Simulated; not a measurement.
# The substitutional impurity Ge_Mg in MgF2 (P4_2/mnm) at charge −1

Aim: the structure, spin and electronic states of Ge_Mg in MgF2 (P4_2/mnm) with charge −1. The model is a cell of 72 host atoms with 1 Mg taken out and 1 Ge put in.

Program: an electronic-structure code. Level of theory: plane-wave PAW DFT, PBEsol; relaxation and single points of a defect supercell at fixed charge in a uniform background. Results are calculated unless marked as measured.

## 1. Set-up

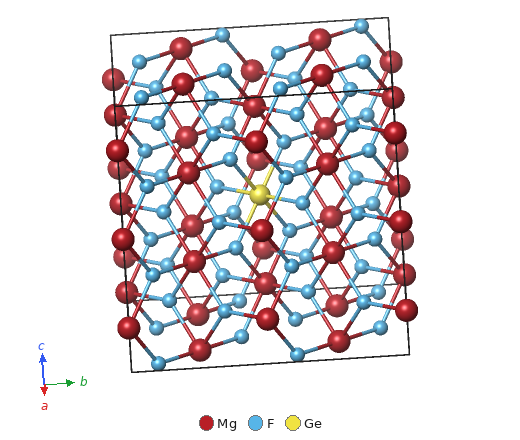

Start, viewed slightly off an axis; magnesium red, fluorine blue, germanium yellow. Some periodic images of atoms are drawn too.

The cell holds 72 atoms: 23 Mg, 48 F and 1 Ge. Cell: a = 9.279 Å, b = 9.279 Å, c = 9.191 Å, α = 90.0°, β = 90.0°, γ = 90.0°. It derives from MgF2 (space group P4_2/mnm). Nearest the centre at fractional (0.500, 0.500, 0.667): Ge68 at 0.00 Å, F15 at 1.99 Å, F71 at 1.99 Å, F28 at 2.00 Å, F54 at 2.00 Å, F34 at 2.00 Å, F48 at 2.00 Å, Mg62 at 3.06 Å. The cell carries charge −1.

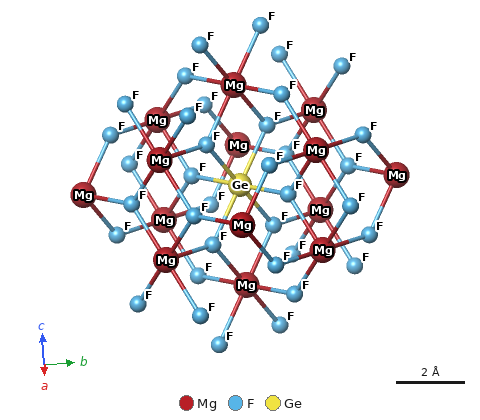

The atoms within 5 Å of the centre.

Structure file:

```xyz
72
Lattice="9.2787 0.0000 0.0000 0.0000 9.2787 0.0000 0.0000 0.0000 9.1909" Properties=species:S:1:pos:R:3 pbc="T T T"
Mg    2.3197    2.3197    1.5318
Mg    0.0000    0.0000    0.0000
F     3.2315    3.2315    0.0000
F     3.7276    0.9118    1.5318
F     1.4079    1.4079    0.0000
F     0.9118    3.7276    1.5318
Mg    2.3197    2.3197    4.5955
Mg    0.0000    0.0000    3.0636
F     3.2315    3.2315    3.0636
F     3.7276    0.9118    4.5955
F     1.4079    1.4079    3.0636
F     0.9118    3.7276    4.5955
Mg    2.3197    2.3197    7.6591
Mg    0.0000    0.0000    6.1273
F     3.2315    3.2315    6.1273
F     3.7276    0.9118    7.6591
F     1.4079    1.4079    6.1273
F     0.9118    3.7276    7.6591
Mg    2.3197    6.9591    1.5318
Mg    0.0000    4.6394    0.0000
F     3.2315    7.8709    0.0000
F     3.7276    5.5512    1.5318
F     1.4079    6.0472    0.0000
F     0.9118    8.3669    1.5318
Mg    2.3197    6.9591    4.5955
Mg    0.0000    4.6394    3.0636
F     3.2315    7.8709    3.0636
F     3.7276    5.5512    4.5955
F     1.4079    6.0472    3.0636
F     0.9118    8.3669    4.5955
Mg    2.3197    6.9591    7.6591
Mg    0.0000    4.6394    6.1273
F     3.2315    7.8709    6.1273
F     3.7276    5.5512    7.6591
F     1.4079    6.0472    6.1273
F     0.9118    8.3669    7.6591
Mg    6.9591    2.3197    1.5318
Mg    4.6394    0.0000    0.0000
F     7.8709    3.2315    0.0000
F     8.3669    0.9118    1.5318
F     6.0472    1.4079    0.0000
F     5.5512    3.7276    1.5318
Mg    6.9591    2.3197    4.5955
Mg    4.6394    0.0000    3.0636
F     7.8709    3.2315    3.0636
F     8.3669    0.9118    4.5955
F     6.0472    1.4079    3.0636
F     5.5512    3.7276    4.5955
Mg    6.9591    2.3197    7.6591
Mg    4.6394    0.0000    6.1273
F     7.8709    3.2315    6.1273
F     8.3669    0.9118    7.6591
F     6.0472    1.4079    6.1273
F     5.5512    3.7276    7.6591
Mg    6.9591    6.9591    1.5318
Mg    4.6394    4.6394    0.0000
F     7.8709    7.8709    0.0000
F     8.3669    5.5512    1.5318
F     6.0472    6.0472    0.0000
F     5.5512    8.3669    1.5318
Mg    6.9591    6.9591    4.5955
Mg    4.6394    4.6394    3.0636
F     7.8709    7.8709    3.0636
F     8.3669    5.5512    4.5955
F     6.0472    6.0472    3.0636
F     5.5512    8.3669    4.5955
Mg    6.9591    6.9591    7.6591
Ge    4.6394    4.6394    6.1273
F     7.8709    7.8709    6.1273
F     8.3669    5.5512    7.6591
F     6.0472    6.0472    6.1273
F     5.5512    8.3669    7.6591
```

The host's dielectric constants go in as inputs: (2.03, 2.03, 2.06) for the electrons alone, (5.73, 5.73, 4.84) with the ions, from a response run on this crystal (DFPT, PBEsol) at that run's own cell.

The cell's shortest repeat is 9.2 Å.

The run is spin-polarised, with the moment locked to 1 μB.

## 2. Geometry, PBEsol

Each atom starts 0.05 Å or so off its site in a random direction: a symmetric start keeps its symmetry, and would miss off-centre moves and Jahn–Teller distortions. Forces are taken at one point at (¼, ¼, ¼). The cell holds 1 electron more than the neutral one, with a uniform background that keeps it neutral on the whole. The electron count is odd, so at least one spin is unpaired; this run locks the moment at 1 μB.

qm1_M1.relax/input.yaml

```yaml
crystal:
  lattice:
    - [4.63936861, 0.0, 0.0]
    - [0.0, 4.63936861, 0.0]
    - [0.0, 0.0, 3.06364118]
  atoms:
    - { symbol: Mg, position: [0.5, 0.5, 0.5] }
    - { symbol: Mg, position: [0.0, 0.0, 0.0] }
    - { symbol: F, position: [0.69653738, 0.69653738, 0.0] }
    - { symbol: F, position: [0.80346262, 0.19653738, 0.5] }
    - { symbol: F, position: [0.30346262, 0.30346262, 0.0] }
    - { symbol: F, position: [0.19653738, 0.80346262, 0.5] }
  supercell: [2, 2, 3]
  defects: [{ substitution: { at: 67, symbol: Ge } }]
total_charge: -1
basis:
  ecutwfc: 420
  xc_grid: 2
hamiltonian:
  xc: pbesol
  pseudopotentials: { kind: paw, paw: { folder: soft_1 }, xc_functional: pbe }
kpoints:
  mp_grid: { grid: [1, 1, 1], shift: [0.25, 0.25, 0.25] }
magnetization:
  spin_polarized: true
  initial_magnetization: 1
  spin_locking: { lock_magnetization: hard }
scf:
  occupations: { method: fixed }
  max_iter: 60
output:
  forces: true
  charged_corrections: { epsilon: [2.03, 2.03, 2.06], static_epsilon: [5.73, 5.73, 4.84] }
relax:
  f_tol: 0.02
  max_steps: 80
  random_displacement: { amplitude: 0.05, seed: 6192 }
checkpoint:
  write: "../qm1_M1.relax.run"
  compress: false
  write_wavefunctions: true
  write_every: 100000
```

On the command line:

```console
> dft run input.yaml --threads 4 --pin off --max-ram 15073MiB --backend cpu --events-out ev --progress --plain --runs-dir out
```

Numbers of over 12 decimals in the logs are rounded to 6 here.

The program printed:

```text
[... repeated set-up lines and file paths are left out, and long positions are rounded to six places ...]
Engine: dft, aarch64-unknown-linux-gnu
Pseudopotentials: kind: paw
Pseudopotential: Mg, paw, valence charge 10, recommended cutoff 420 eV (normal), soft_1/Mg.paw
Pseudopotential: F, paw, valence charge 7, recommended cutoff 420 eV (normal), soft_1/F.paw
Pseudopotential: Ge, paw, valence charge 14, recommended cutoff 420 eV (normal), soft_1/Ge.paw
Functional definition: PBEsol
  exchange = pbesol_x
  correlation = pbesol_c
Crystal: 72 atoms, lattice volume = 791.292 Å³
Basis set: ecut = 420 eV, 15483 PW (Γ), exchange–correlation on 128×128×128 points (8 copies of the dense FFT grid, shifted against one another)
Bands: 363, of which v1, the nominal top of the filled ones, is band 291 counted from 1 (290 counted from 0)
Symmetry: 1 space group operations
k-points: 1
Non-local potential: Mg, projectors of the file, l = 0: 3, l = 1: 2, l = 2: 1
Non-local potential: F, projectors of the file, l = 0: 2, l = 1: 2, l = 2: 1
Non-local potential: Ge, projectors of the file, l = 0: 2, l = 1: 2, l = 2: 3, l = 3: 1
PAW form: soft (Blöchl's): semilocal exchange-correlation on the pseudo side does not see the compensation charge
PAW frozen core: Mg, regenerated for the run's functional, and the local potential with it (the file was generated under x = pbe(κ = 0.804, μ = 0.219515), c = pbe(β = 0.066725))
PAW frozen core: F, regenerated for the run's functional, and the local potential with it (the file was generated under x = pbe(κ = 0.804, μ = 0.219515), c = pbe(β = 0.066725))
PAW frozen core: Ge, regenerated for the run's functional, and the local potential with it (the file was generated under x = pbe(κ = 0.804, μ = 0.219515), c = pbe(β = 0.066725))
PAW one-centre angular grid: Mg, 110 points (default); XC on 64 Gauss nodes
PAW one-centre angular grid: F, 110 points (default); XC on 64 Gauss nodes
PAW one-centre angular grid: Ge, 590 points (default); XC on 64 Gauss nodes
Initial density: superposition of atomic densities (chi_scale 0.1, normalization cell, long waves kept (reshape's long-wave potential 0.06 eV rms))
Starting moments: Σ|m| = 1 μB on 72 of 72 sites
Initial wavefunctions: pseudopotential atomic-orbital guess
Functional: x = pbesol(κ = 0.804, μ = 0.123457), c = pbesol(β = 0.046)
SCF iter   1: F=—  HF=-86781.165320 eV  |F-HF|=—  |Δ(HF+E_count)|=         —  Δρ=5.94e-2 (↑5.82e-2 ↓5.94e-2)  dr2=7.43e1  dr2_m=1.27e-2  M=1.000 μB ∫|m|=1.003 μB  β_m=0.30  ethr=3.10e-3  ⟨swp⟩=5.0  Hψ=2158  notcnv=0  defer=140
preconditioner: auto → Resta (q_TF=auto, 2.591 Å⁻¹)  ε∞=3.7  [insulator: Δε(μ)=0.963 eV  Ē_g=13.732 eV  n_scr=250 (ndim 8)  ℏωp=22.5 eV  f_vac=0.005  ε∞_Penn≈3.7]
spin=Collinear: Resta preconditioning applied to the charge; magnetization (m = ρ↑ − ρ↓) channel mixes plain (no charge-response kernel on spin).
SCF iter   2: F=—  HF=-86763.841549 eV  |F-HF|=—  |Δ(HF+E_count)|=    1.73e1  Δρ=3.43e-2 (↑3.31e-2 ↓3.43e-2)  dr2=2.86e1  dr2_m=7.16e-3  M=1.000 μB ∫|m|=1.005 μB  β_m=0.49  ethr=3.10e-3  ⟨swp⟩=2.0  Hψ=1321  notcnv=0  defer=134
SCF iter   3: F=—  HF=-86755.897958 eV  |F-HF|=—  |Δ(HF+E_count)|=    7.94e0  Δρ=1.06e-2 (↑1.02e-2 ↓1.06e-2)  dr2=4.05e0  dr2_m=1.22e-3  M=1.000 μB ∫|m|=1.013 μB  β_m=0.65  ethr=3.10e-3  ⟨swp⟩=2.5  Hψ=1230  notcnv=0  defer=140
SCF iter   4: F=—  HF=-86754.828413 eV  |F-HF|=—  |Δ(HF+E_count)|=    1.07e0  Δρ=2.35e-3 (↑2.34e-3 ↓2.35e-3)  dr2=2.09e-1  dr2_m=3.80e-5  M=1.000 μB ∫|m|=1.021 μB  β_m=0.73  ethr=6.97e-4  ⟨swp⟩=2.5  Hψ=1118  notcnv=0  defer=139
SCF iter   5: F=—  HF=-86754.825843 eV  |F-HF|=—  |Δ(HF+E_count)|=   2.57e-3  Δρ=1.08e-3 (↑1.04e-3 ↓1.08e-3)  dr2=2.49e-2  dr2_m=1.48e-5  M=1.000 μB ∫|m|=1.023 μB  β_m=0.81  ethr=3.59e-5  ⟨swp⟩=2.0  Hψ=1083  notcnv=0  defer=141
SCF iter   6: F=—  HF=-86754.835648 eV  |F-HF|=—  |Δ(HF+E_count)|=   9.81e-3  Δρ=6.20e-4 (↑6.12e-4 ↓6.20e-4)  dr2=7.12e-3  dr2_m=1.67e-6  M=1.000 μB ∫|m|=1.023 μB  β_m=0.73  ethr=4.28e-6  ⟨swp⟩=2.5  Hψ=994  notcnv=0  defer=141
SCF iter   7: F=—  HF=-86754.837722 eV  |F-HF|=—  |Δ(HF+E_count)|=   2.07e-3  Δρ=1.03e-4 (↑1.03e-4 ↓1.00e-4)  dr2=2.50e-4  dr2_m=6.80e-8  M=1.000 μB ∫|m|=1.023 μB  β_m=0.87  ethr=1.23e-6  ⟨swp⟩=2.0  Hψ=1062  notcnv=0  defer=141
SCF iter   8: F=—  HF=-86754.838126 eV  |F-HF|=—  |Δ(HF+E_count)|=   4.04e-4  Δρ=4.93e-5 (↑4.93e-5 ↓4.90e-5)  dr2=4.53e-5  dr2_m=2.67e-8  M=1.000 μB ∫|m|=1.023 μB  β_m=0.75  ethr=4.31e-8  ⟨swp⟩=2.0  Hψ=989  notcnv=0  defer=141
SCF iter   9: F=-86754.838124 eV  HF=-86754.838122 eV  |F-HF|=2.15e-6  |Δ(HF+E_count)|=   4.18e-6  Δρ=1.23e-5 (↑1.23e-5 ↓1.22e-5)  dr2=3.40e-6  dr2_m=2.88e-9  M=1.000 μB ∫|m|=1.023 μB  ethr=1.72e-9  ⟨swp⟩=4.0  Hψ=2109  notcnv=0
SCF 1 converged in 9 iterations: F = -86754.838124 eV  dr2 = 3.40e-6
  greatest PAW one-centre occupation: 1.000 electrons in one spin orbital (limit 2), on the Mg atom at site 49 (counted from 0), in its partial waves of l = 0
relax step   1: F+E_penalty+E_count = -86754.83812391 eV  Δ(F+E_penalty+E_count) = +0.000e0 eV  max|allowed force component| = 2.325e0 eV/Å  Δτ_max = 0.0000 Å  (9 SCF iters, dr2 threshold 1.00e-5 eV, accepted)
[... the SCF cycles and remarks between the steps are left out from here to the last step ...]
relax step   2: F+E_penalty+E_count = -86756.34347469 eV  Δ(F+E_penalty+E_count) = -1.505e0 eV  max|allowed force component| = 1.117e0 eV/Å  Δτ_max = 0.1031 Å  (6 SCF iters, dr2 threshold 1.00e-4 eV, accepted)
relax step   3: F+E_penalty+E_count = -86757.06726575 eV  Δ(F+E_penalty+E_count) = -7.238e-1 eV  max|allowed force component| = 4.280e-1 eV/Å  Δτ_max = 0.2000 Å  (27 SCF iters, dr2 threshold 7.79e-5 eV, accepted)
relax step   4: F+E_penalty+E_count = -86757.24291414 eV  Δ(F+E_penalty+E_count) = -1.756e-1 eV  max|allowed force component| = 5.065e-1 eV/Å  Δτ_max = 0.1557 Å  (11 SCF iters, dr2 threshold 2.69e-5 eV, accepted)
relax step   5: F+E_penalty+E_count = -86757.35375220 eV  Δ(F+E_penalty+E_count) = -1.108e-1 eV  max|allowed force component| = 7.440e-1 eV/Å  Δτ_max = 0.1939 Å  (6 SCF iters, dr2 threshold 3.77e-5 eV, accepted)
relax step   6: F+E_penalty+E_count = -86757.42891001 eV  Δ(F+E_penalty+E_count) = -7.516e-2 eV  max|allowed force component| = 6.125e-1 eV/Å  Δτ_max = 0.1948 Å  (6 SCF iters, dr2 threshold 1.00e-4 eV, accepted)
relax step   7: F+E_penalty+E_count = -86757.57071421 eV  Δ(F+E_penalty+E_count) = -1.418e-1 eV  max|allowed force component| = 1.553e-1 eV/Å  Δτ_max = 0.2000 Å  (5 SCF iters, dr2 threshold 1.00e-4 eV, accepted)
relax step   8: F+E_penalty+E_count = -86757.56300840 eV  Δ(F+E_penalty+E_count) = +7.706e-3 eV  max|allowed force component| = 1.681e-1 eV/Å  Δτ_max = 0.2000 Å  (8 SCF iters, dr2 threshold 1.55e-6 eV, rejected (line search))
relax step   9: F+E_penalty+E_count = -86757.59500222 eV  Δ(F+E_penalty+E_count) = -2.429e-2 eV  max|allowed force component| = 1.162e-1 eV/Å  Δτ_max = 0.1000 Å  (8 SCF iters, accepted)
relax step  10: F+E_penalty+E_count = -86757.60322675 eV  Δ(F+E_penalty+E_count) = -8.225e-3 eV  max|allowed force component| = 7.111e-2 eV/Å  Δτ_max = 0.0719 Å  (6 SCF iters, dr2 threshold 8.67e-7 eV, accepted)
relax step  11: F+E_penalty+E_count = -86757.60532056 eV  Δ(F+E_penalty+E_count) = -2.094e-3 eV  max|allowed force component| = 8.111e-3 eV/Å  Δτ_max = 0.0253 Å  (5 SCF iters, dr2 threshold 1.89e-6 eV, accepted)
iter 1 solved again at ethr=6.92e-11 eV; its pass at ethr=3.10e-3 eV (dr2=4.02e-7 eV) is discarded
SCF iter   1: F=—  HF=-86757.605320 eV  |F-HF|=—  |Δ(HF+E_count)|=         —  Δρ=3.79e-6 (↑3.79e-6 ↓3.75e-6)  dr2=4.03e-7  dr2_m=2.12e-9  M=1.000 μB ∫|m|=1.033 μB  β_m=0.30  ethr=6.92e-11  ⟨swp⟩=1.0  Hψ=1770  notcnv=0  defer=132
SCF iter   2: F=—  HF=-86757.605320 eV  |F-HF|=—  |Δ(HF+E_count)|=   6.17e-8  Δρ=2.77e-6 (↑2.77e-6 ↓2.73e-6)  dr2=2.36e-7  dr2_m=1.29e-9  M=1.000 μB ∫|m|=1.033 μB  β_m=0.65  ethr=6.92e-11  ⟨swp⟩=1.5  Hψ=595  notcnv=0  defer=132
SCF iter   3: F=-86757.605321 eV  HF=-86757.605321 eV  |F-HF|=4.70e-9  |Δ(HF+E_count)|=   1.30e-7  Δρ=9.55e-7 (↑9.42e-7 ↓9.55e-7)  dr2=2.02e-8  dr2_m=1.05e-10  M=1.000 μB ∫|m|=1.033 μB  ethr=1.72e-11  ⟨swp⟩=2.0  Hψ=2021  notcnv=0
SCF 12 converged in 3 iterations: F = -86757.605321 eV  dr2 = 2.02e-8
relax step  12: F+E_penalty+E_count = -86757.60532062 eV  Δ(F+E_penalty+E_count) = -5.975e-8 eV  max|allowed force component| = 8.122e-3 eV/Å  Δτ_max = 0.0000 Å  (3 SCF iters, accepted)
NSCF: frozen V_eff on 1 k-points
the band table was solved once a step of the walk had ended and its energy, with any forces and stress, was formed, with the checks that follow a solve (2995 applications of the Hamiltonian). They found nothing against the state; [...]
SCF converged after 3 iterations
Magnetization: 1.0000 μB (291.0000 up, 290.0000 down)
Absolute magnetization: 1.0403 μB (∫|ρ↑−ρ↓|, with the PAW one-centre terms)
Spin contamination: 0.0019 ħ² per cell (⟨S²⟩ above its minimum at these occupations)
Per-site moments (μB) at R_I (Å): [(0.000110565, 0.807344), (3.3073343069556826e-5, 0.813395), (0.000416198, 0.807344), [... 69 left out ...]
Free energy (F): -86757.605321 eV
Harris-Foulkes:  -86757.605321 eV  (|F-HF|=4.70e-9)
Internal energy: -86757.605321 eV  (E = F + TS)
E sigma→0 (E₀):  -86757.605321 eV
Fermi energy:    8.797579 (↑ 8.797579, ↓ 4.709775) eV
--- Per-component energies (eV) ---
  E_band       = -9653.165445
  E_kinetic    = 11289.278120
  E_local      = -66769.347532  (includes V_loc(G=0)·N_el)
  E_nonlocal   = 8909.009391
  E_hartree    = 23633.857890
  E_xc         = -4363.618721
  E_vxc        = -5609.403696  (∫ρ·V_xc dr)
  E_paw        = -18147.066193  (= ΣΔE_a)
  E_vpaw       = -4740.446708  (= ΣTr[D̂ρ^β])
  E_aug_tail   = 0.029370  (compensation charges beyond the density's cutoff)
  E_ewald      = -41314.056665
  E_core_change = 4.309019  (= ΣΔE_core)
  E_smearing   = -0.000000  (= −TS)
  E_closure    = -0.000000  (closes the sum)
  E_deformation_potential = -12.929532  (in the stress; not in F)
  Σ components = -86757.605321   (vs F -86757.605321, Δ=0.00e0)
--- Forces (eV/Å), atoms counted from 1 ---
  atom   1  Mg    -0.00367950    -0.00258008     0.00094757
  atom   2  Mg    -0.00078908    -0.00129805    -0.00112174
  [... 12 atoms left out ...]
  atom  15  F     -0.00496442    -0.00170185     0.00117986
  [... 12 atoms left out ...]
  atom  28  F     -0.00000579     0.00294035    -0.00253319
  [... 5 atoms left out ...]
  atom  34  F     -0.00629183    -0.00667215    -0.00401558
  atom  35  F     -0.00144463    -0.00069754     0.00269906
  [... 12 atoms left out ...]
  atom  48  F      0.00734875     0.00511569     0.00323852
  [... 5 atoms left out ...]
  atom  54  F     -0.00119544    -0.00053954     0.00260089
  [... 1 atom left out ...]
  atom  56  Mg     0.00546416     0.00337282    -0.00410956
  [... 5 atoms left out ...]
  atom  62  Mg    -0.00728205    -0.00195658     0.00316884
  [... 5 atoms left out ...]
  atom  68  Ge    -0.00027219    -0.00051796     0.00158329
  [... 2 atoms left out ...]
  atom  71  F      0.00658131     0.00152716    -0.00115151
  [... 1 atom left out ...]
  max |Σ_I F_I| component: 2.04e-5 eV/Å
--- Charged-cell corrections in eV (Makov–Payne, q = -1.000 e, ε = [5.730, 5.730, 4.840]) ---
  F (periodic)     = -86757.605321  (uncorrected; the corrections below are reported, never added to it)
  E_corr1          = +0.406973  (monopole, q²α_M/2ε̄L, of the cell on which ε is isotropic)
  F Makov-Payne    = -86757.198348  (F + E_corr1; no measured alignment; for a localised charge, not one spread in a band: unchecked)
  no potential alignment in this run, which stands beside a crystal: run the host's input off dft write-host-input, and read the two finished runs by dft place-levels (neither reads a slab, a wire or a sheet, whose cell leaves a vacuum)
--- Band table (eV) ---
  k-point 0 ↑: bands = ["-68.3035", "-68.3028", "-68.2523", "-68.2511", [... 355 left out ...] "17.8987", "17.9130", "17.9871", "18.0537"]
  k-point 0 ↓: bands = ["-68.3032", "-68.3027", "-68.2523", "-68.2510", [... 355 left out ...] "17.9088", "17.9232", "18.0138", "18.0684"]
--- Relaxed structure (12 steps of the walk, 11 accepted, 0 SCFs on fresh bases) ---
  F+E_penalty+E_count = -86757.60532062 eV   max|allowed force component| = 8.122e-3 eV/Å
  atoms:
    - { symbol: Mg, position: [0.251582, 0.249460, 0.168930] }
    - { symbol: Mg, position: [0.000125, -0.001926, 0.001173] }
    [... 12 atoms left out ...]
    - { symbol: F, position: [0.328437, 0.340596, 0.671417] }
    [... 12 atoms left out ...]
    - { symbol: F, position: [0.393157, 0.602354, 0.473987] }
    [... 5 atoms left out ...]
    - { symbol: F, position: [0.360209, 0.596937, 0.891765] }
    - { symbol: F, position: [0.147366, 0.655255, 0.666276] }
    [... 12 atoms left out ...]
    - { symbol: F, position: [0.640887, 0.402848, 0.441682] }
    [... 5 atoms left out ...]
    - { symbol: F, position: [0.607571, 0.396989, 0.859438] }
    [... 1 atom left out ...]
    - { symbol: Mg, position: [0.496893, 0.499655, 0.005106] }
    [... 5 atoms left out ...]
    - { symbol: Mg, position: [0.503912, 0.499738, 0.328332] }
    [... 5 atoms left out ...]
    - { symbol: Ge, position: [0.500337, 0.499643, 0.666658] }
    [... 2 atoms left out ...]
    - { symbol: F, position: [0.672086, 0.658937, 0.661982] }
    [... 1 atom left out ...]
```

The job ended after 5.8 min (4 threads of Arm Neoverse V1, shared host; peak memory 3.2 GiB; 23 min of CPU time).

Step by step:

| step | energy less that of the first step (eV) | largest force component (eV/Å) |
| --- | --- | --- |
| 1 | 0.0000 | 2.3247 |
| 2 | -1.5054 | 1.1168 |
| 3 | -2.2291 | 0.4280 |
| 4 | -2.4048 | 0.5065 |
| 5 | -2.5156 | 0.7440 |
| 6 | -2.5908 | 0.6125 |
| 7 | -2.7326 | 0.1553 |
| 8 | -2.7249 | 0.1681 |
| 9 | -2.7569 | 0.1162 |
| 10 | -2.7651 | 0.0711 |
| 11 | -2.7672 | 0.0081 |
| 12 | -2.7672 | 0.0081 |

Relaxation step 8 was tried and not accepted.

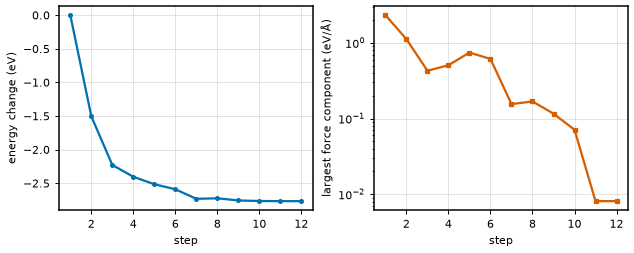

Energy and largest force along the relaxation.

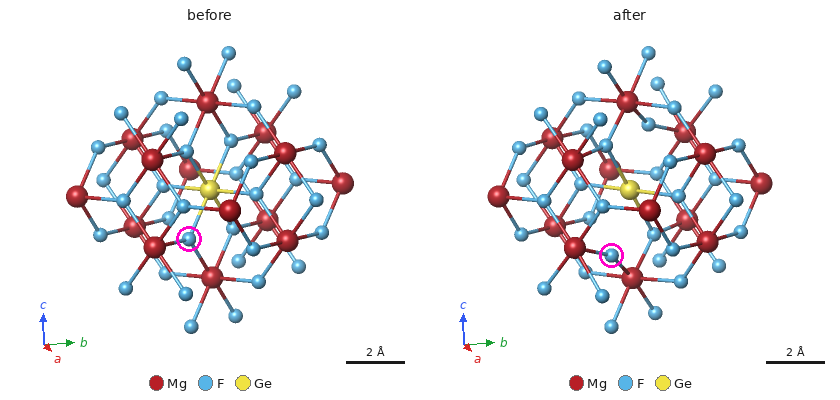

Before and after: the atoms that start within 5 Å of the centre. F48, which moves most, is ringed if it is among them.

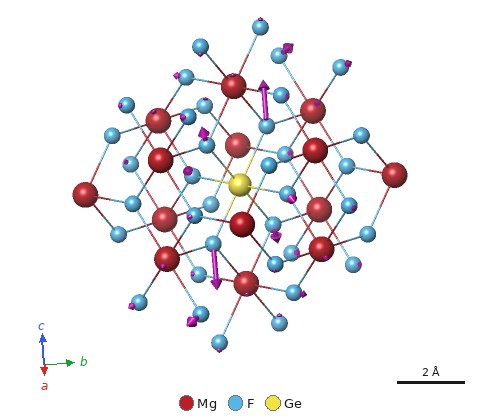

Displacements in the relaxation from the typed sites near the centre, exaggerated, the mean shift taken out; the longest in the cell stands for 0.66 Å.

The atoms that moved most (Å, from the sites as typed, ahead of the random displacement, the mean shift of all atoms taken out):

```csv
atom,dx,dy,dz,length
F48,0.392,0.013,-0.536,0.664
F34,-0.389,-0.010,0.537,0.663
F45,0.232,-0.172,-0.071,0.298
F23,-0.231,0.171,0.071,0.296
F54,0.083,-0.041,0.240,0.257
F28,-0.083,0.040,-0.239,0.257
F15,-0.187,-0.069,0.043,0.204
F71,0.185,0.069,-0.043,0.203
```

The largest force component ends at 0.0081 eV/Å, within the tolerance of 0.02 eV/Å. The energy fell by 2.77 eV, counted from the randomly displaced start.

Neighbours of Ge68 at the end:

```csv
atom,distance (Å)
F15,2.173
F71,2.174
F28,2.243
F54,2.244
F48,2.604
F34,2.605
Mg62,3.110
Mg56,3.111
```

(Part 1 of 2 ends here.)

[Logs are printed without paths, hosts, clocks, repeated set-up lines and the standing remarks that a program may print on its own settings, such as how far it seeks lower states.]

[Hosts, paths, dates, database ids (printed as entryN), source tags and the programs' standing remarks are cut or masked in the printed files.]

[A defect's name tells the site on which it was built; relaxed atoms can leave that site.]

[For some hosts the program warned that the k-mesh of the response run may be too coarse for force constants and the static dielectric constant; such warnings are not shown here.]
